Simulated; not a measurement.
# Which axis? Three views of CrO₂

CrO₂ in the tetragonal space group P4₂/mnm, with a = 4.445 Å and c = 2.921 Å. This is the relaxed structure, by PBE.

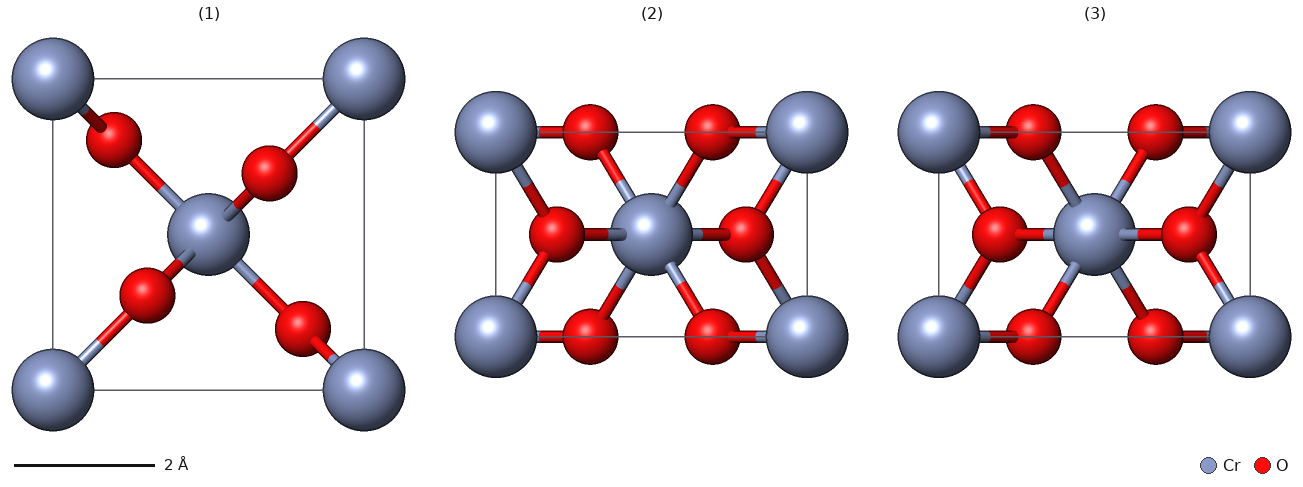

**Which panel looks down c?** Panel (1). Down c the outline of a tetragonal cell is a square, 4.44 Å on a side. The other two show rectangles of 4.44 by 2.92 Å.

Atoms that lie behind one another merge in such a view: the 15 balls drawn show at 11 places down a, 11 places down b and 9 places down c.

Cost of the run (cell relaxation, PBE, spin-polarised, CrO2, 6 atoms, k-mesh 8×8×10, cutoff 420 eV): 25 s of wall time on 8 threads of Arm Neoverse V1, shared host.
